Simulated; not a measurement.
**Run report: Ni, single-point calculation**

System: Ni (I4/mmm, 2 atoms in the cell).
Method: DFT, PBE, plane waves, PAW, spin-polarised.

The structure derives from an entry of the Crystallography Open Database. Figures and captions count atoms from 1; the log counts them from 0 in places.

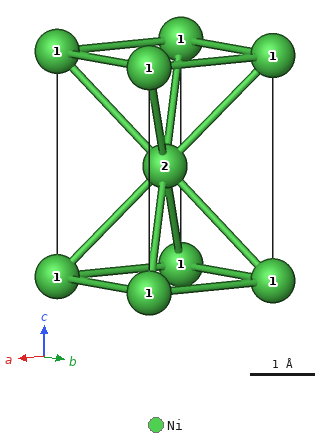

Fig. 1: The structure (ball-and-stick view of the cell of the calculation, seen at an oblique angle; atoms are numbered from 1 in the order of the input). Near neighbours in the crystal (not all of them lie inside the picture): Ni has 12 Ni at 2.44 to 2.49 Å.

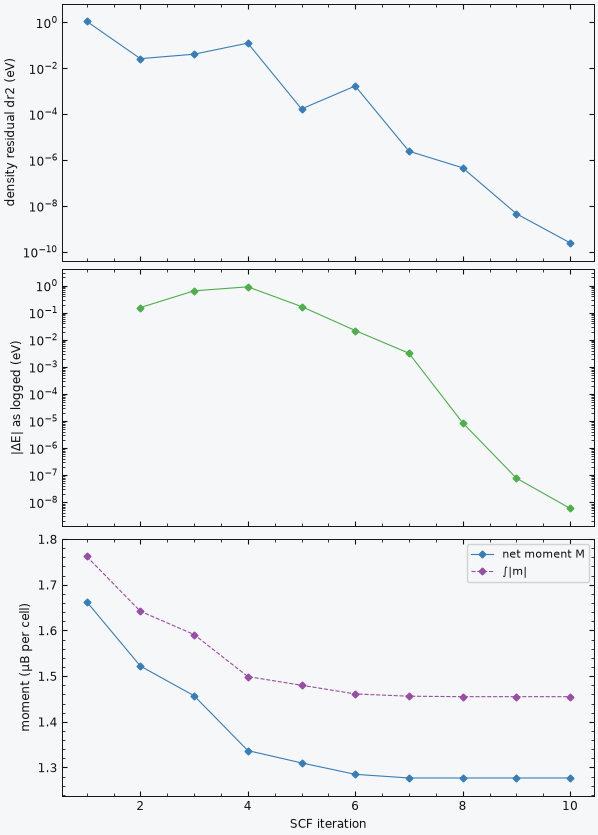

Fig. 2: Convergence of the self-consistent field: density residual dr2, size of the energy change and magnetic moment against the SCF iteration. The residual falls unevenly and jumps up by a factor of two or more 2 times on the way down. The net moment goes from 1.7 to 1.3 μB per cell.

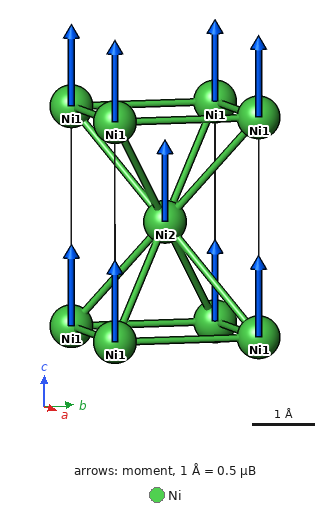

Fig. 3: Magnetic moments of the sites as blue arrows (ball-and-stick view of the cell of the calculation, seen slightly off an axis; atoms are numbered from 1 in the order of the input); small moments hardly show. The run is collinear, so the axis drawn is arbitrary. Site moments: Ni1, Ni2 (0.68 μB). They are counted near the atoms and needn't add up to the moment of the cell.

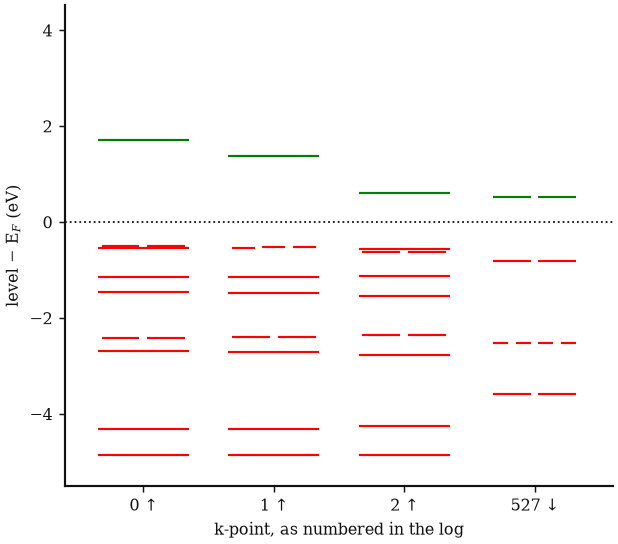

Fig. 4: Kohn–Sham levels near the Fermi level (dotted) at the few k-points that the log prints; levels within 0.02 eV of each other stand side by side. The system is metallic on the full mesh.

The input and output of the run follow.

**Input file**
```yaml
crystal:
  lattice:
    - [1.724075436, 1.724075436, 0.0]
    - [-1.724075436, 1.724075436, 0.0]
    - [0.0, 0.0, 3.5959049511]
  atoms:
    - { symbol: Ni, position: [0.0, 0.0, 0.0], spin: 0.75 }
    - { symbol: Ni, position: [0.5, 0.5, 0.5], spin: 0.75 }
basis:
  ecutwfc: 420
kpoints:
  mp_grid: { grid: [20, 20, 14] }
hamiltonian:
  xc: pbe
scf:
  occupations: { method: gaussian, width: 0.1 }
  initial_density: { chi_scale: 0.0 }
output:
  forces: true
  eigenvalues: true
  stress: true
magnetization:
  spin_polarized: true
```

Run as:
```bash
dft run input.yaml --threads 1 --pin off --max-ram 2560MiB --backend cpu --events-out ev --progress --plain --runs-dir out
```

**The program's output**
```
Engine: dft, x86_64-unknown-linux-gnu
Pseudopotentials: kind: paw
Pseudopotential: Ni, paw, valence charge 18, recommended cutoff 420 eV (normal), Ni.paw
Functional definition: PBE
  parameter kappa = 0.804
  parameter beta = 0.06672455060314922
  exchange = pbe_x(kappa = kappa, mu = beta*pi^2/3)
  correlation = pbe_c(beta = beta)
Crystal: 2 atoms, lattice volume = 21.377 Å³
Basis set: ecut = 420 eV, 413 PW (Γ), exchange–correlation on 36×36×50 points (8 copies of the dense FFT grid, shifted against one another)
Bands: 23, of which v1, the nominal top of the filled ones, is band 18 counted from 1 (17 counted from 0)
Symmetry: 32 space group operations
Space group: I4/mmm (ITA 139), of the structure as read, at distance tolerance 2.8e-5 Å
Magnetic group: BNS 139.531 (UNI 1191), of the structure as read, at distance tolerance 2.8e-5 Å
k-points: 528 of 5600
Non-local potential: Ni, projectors of the file, l = 0: 3, l = 1: 2, l = 2: 3, l = 3: 1
PAW form: soft (Blöchl's): semilocal exchange-correlation on the pseudo side does not see the compensation charge
PAW one-centre angular grid: Ni, 590 points (default); XC on 64 Gauss nodes
Initial density: superposition of atomic densities (chi_scale 0, normalization cell)
Starting moments: Σ|m| = 1.5 μB on 2 of 2 sites
Initial wavefunctions: pseudopotential atomic-orbital guess
Functional: x = pbe(κ = 0.804, μ = 0.2195149727645171), c = pbe(β = 0.06672455060314922)
SCF iter   1: F=—  HF=-11677.850362 eV  |F-HF|=—  |Δ(HF+E_count)|=         —  Δρ=8.20e-2 (↑1.40e-2 ↓8.20e-2)  dr2=1.13e0  dr2_m=2.50e-1  M=1.663 μB ∫|m|=1.762 μB  β_m=0.30  ethr=3.10e-3  ⟨swp⟩=4.7  Hψ=87428  notcnv=0
Mixer restart at iter 1: flushing history
preconditioner: auto → none  [metal: Δε(μ)=0.001 eV  Ē_g=9.487 eV  σ=0.100 eV  W_gap=0.00  n_scr=6 (ndim 8)  ℏωp=35.9 eV  f_vac=0.000  D(μ)=3.05/eV (n_scr^D=44)  sad-step TF]
SCF iter   2: F=—  HF=-11677.695122 eV  |F-HF|=—  |Δ(HF+E_count)|=   1.55e-1  Δρ=2.39e-2 (↑2.39e-2 ↓1.67e-2)  dr2=2.65e-2  dr2_m=5.27e-2  M=1.522 μB ∫|m|=1.642 μB  β_m=0.31  ethr=3.10e-3  ⟨swp⟩=2.6  Hψ=42924  notcnv=0  defer=387
SCF iter   3: F=—  HF=-11678.337307 eV  |F-HF|=—  |Δ(HF+E_count)|=   6.42e-1  Δρ=1.80e-2 (↑1.80e-2 ↓1.02e-2)  dr2=4.14e-2  dr2_m=1.20e-2  M=1.457 μB ∫|m|=1.591 μB  β_m=0.57  ethr=7.37e-5  ⟨swp⟩=2.2  Hψ=41280  notcnv=0  defer=384
SCF iter   4: F=—  HF=-11679.240190 eV  |F-HF|=—  |Δ(HF+E_count)|=   9.03e-1  Δρ=2.08e-2 (↑1.17e-2 ↓2.08e-2)  dr2=1.26e-1  dr2_m=6.09e-3  M=1.337 μB ∫|m|=1.499 μB  β_m=0.63  ethr=7.37e-5  ⟨swp⟩=2.0  Hψ=46098  notcnv=0  defer=383
SCF iter   5: F=—  HF=-11679.409404 eV  |F-HF|=—  |Δ(HF+E_count)|=   1.69e-1  Δρ=1.47e-3 (↑1.19e-3 ↓1.47e-3)  dr2=1.70e-4  dr2_m=1.85e-4  M=1.310 μB ∫|m|=1.480 μB  β_m=0.70  ethr=7.37e-5  ⟨swp⟩=2.0  Hψ=47875  notcnv=0  defer=389
SCF iter   6: F=—  HF=-11679.431417 eV  |F-HF|=—  |Δ(HF+E_count)|=   2.20e-2  Δρ=2.87e-3 (↑9.48e-4 ↓2.87e-3)  dr2=1.70e-3  dr2_m=2.59e-4  M=1.285 μB ∫|m|=1.461 μB  β_m=0.70  ethr=4.73e-7  ⟨swp⟩=2.1  Hψ=46064  notcnv=0  defer=384
SCF iter   7: F=—  HF=-11679.434605 eV  |F-HF|=—  |Δ(HF+E_count)|=   3.19e-3  Δρ=1.66e-4 (↑5.47e-5 ↓1.66e-4)  dr2=2.44e-6  dr2_m=2.16e-6  M=1.277 μB ∫|m|=1.456 μB  β_m=0.74  ethr=4.73e-7  ⟨swp⟩=2.0  Hψ=43861  notcnv=0  defer=384
SCF iter   8: F=—  HF=-11679.434613 eV  |F-HF|=—  |Δ(HF+E_count)|=   8.64e-6  Δρ=5.32e-5 (↑1.10e-5 ↓5.32e-5)  dr2=4.61e-7  dr2_m=1.00e-7  M=1.277 μB ∫|m|=1.455 μB  β_m=0.87  ethr=6.77e-9  ⟨swp⟩=2.2  Hψ=36732  notcnv=0  defer=384
SCF iter   9: F=—  HF=-11679.434614 eV  |F-HF|=—  |Δ(HF+E_count)|=   7.82e-8  Δρ=6.76e-6 (↑9.51e-7 ↓6.76e-6)  dr2=4.58e-9  dr2_m=2.58e-9  M=1.277 μB ∫|m|=1.455 μB  β_m=0.93  ethr=1.28e-9  ⟨swp⟩=2.2  Hψ=34609  notcnv=0  defer=384
SCF iter  10: F=-11679.434614 eV  HF=-11679.434614 eV  |F-HF|=1.78e-10  |Δ(HF+E_count)|=   5.98e-9  Δρ=8.31e-7 (↑6.59e-7 ↓8.31e-7)  dr2=2.47e-10  dr2_m=5.01e-12  M=1.277 μB ∫|m|=1.455 μB  ethr=1.27e-11  ⟨swp⟩=3.5  Hψ=84158  notcnv=0
SCF 1 converged in 10 iterations: F = -11679.434614 eV  dr2 = 2.47e-10
  greatest PAW one-centre occupation: 1.001 electrons in one spin orbital (limit 2), on the Ni atom at site 1 (counted from 0), in its partial waves of l = 1
SCF converged after 10 iterations
Magnetization: 1.2767 μB (18.6384 up, 17.3616 down)
Absolute magnetization: 1.4566 μB (∫|ρ↑−ρ↓|, with the PAW one-centre terms)
Spin contamination: 0.0138 ħ² per cell (⟨S²⟩ above its minimum at these occupations)
Per-site moments (μB) at R_I (Å): [(0.6779416831036509, 1.0057619814600216), (0.6779416831036502, 1.0057619814600216)]
Free energy (F): -11679.434614 eV
Harris-Foulkes:  -11679.434614 eV  (|F-HF|=1.78e-10)
Internal energy: -11679.417644 eV  (E = F + TS)
E sigma→0 (E₀):  -11679.426129 eV
Entropy (-TS):   -0.016969 eV (-8.485 meV/atom)
Fermi energy:    18.597205 eV
--- Per-component energies (eV) ---
  E_band       = -555.335576
  E_kinetic    = 564.917417
  E_local      = -6815.662754  (includes V_loc(G=0)·N_el)
  E_nonlocal   = 1270.701981
  E_hartree    = 2846.614527
  E_xc         = -169.976267
  E_vxc        = -219.210933  (∫ρ·V_xc dr)
  E_paw        = -3258.880565  (= ΣΔE_a)
  E_vpaw       = -1049.313005  (= ΣTr[D̂ρ^β])
  E_aug_tail   = 0.000969  (compensation charges beyond the density's cutoff)
  E_ewald      = -6117.132954
  E_smearing   = -0.016969  (= −TS)
  E_closure    = -0.000000  (closes the sum)
  Σ components = -11679.434614   (vs F -11679.434614, Δ=0.00e0)
--- Forces (eV/Å), atoms counted from 1 ---
  atom   1  Ni     0.00000000     0.00000000     0.00000000
  atom   2  Ni    -0.00000000     0.00000000     0.00000000
  max |Σ_I F_I| component: 4.26e-29 eV/Å
--- Stress (GPa, compression-positive) ---
        6.114977      -0.000000       0.000000
        0.000000       6.114977       0.000000
        0.000000       0.000000      -0.009769
  P = ⅓ Tr σ = 4.0734 GPa (40.734 kbar)
--- Band table (eV; the first three rows and the last of 1056) ---
  k-point 0 ↑: bands = ["-85.1185", "-85.0747", "-45.5934", "-45.4365", "-45.4365", "-45.3795", "-45.3607", "-45.3607", "9.3419", "13.7406", "14.2709", "15.9064", "16.1730", "16.1730", "17.1465", "17.4438", "18.0600", "18.1009", "18.1009", "20.3073", "27.1503", "34.2027", "34.2027"]
  k-point 1 ↑: bands = ["-85.1179", "-85.0753", "-45.5908", "-45.4355", "-45.4355", "-45.3822", "-45.3617", "-45.3617", "9.4059", "13.7419", "14.2899", "15.8841", "16.1920", "16.1920", "17.1234", "17.4513", "18.0520", "18.0694", "18.0694", "19.9814", "27.5933", "34.3010", "34.3010"]
  k-point 2 ↑: bands = ["-85.1163", "-85.0769", "-45.5831", "-45.4327", "-45.4327", "-45.3904", "-45.3645", "-45.3645", "9.5965", "13.7363", "14.3459", "15.8187", "16.2486", "16.2486", "17.0560", "17.4735", "17.9779", "17.9779", "18.0287", "19.2038", "28.7281", "34.5900", "34.5900"]
  k-point 527 ↓: bands = ["-84.2146", "-84.2146", "-44.6999", "-44.6999", "-44.6999", "-44.6999", "-44.6287", "-44.6287", "15.0074", "15.0074", "16.0702", "16.0702", "16.0702", "16.0702", "17.7823", "17.7823", "19.1183", "19.1183", "26.5702", "26.5702", "26.5702", "26.5702", "29.0374"]
```

**Key numbers**

```csv
quantity,value
outcome,converged
space group (tolerance 0.01 Å),I4/mmm (139)
electrons treated,36
free energy,−11679.4346 eV
Fermi energy,18.597 eV
gap on the k-point mesh,none (metallic)
net moment of the cell,1.28 μB
integrated absolute moment,1.46 μB
pressure,4.07 GPa
largest force (length of the vector),under 0.001 eV/Å
hardware,"1 thread of Intel Xeon @ 2.50GHz (Skylake/Cascade Lake), 64 GiB of memory available, shared host"
wall time,44 s
peak memory,0.72 GiB
```

**Remarks**

Settings chosen away from the usual ones: scf.initial_density.chi_scale set to 0.0.
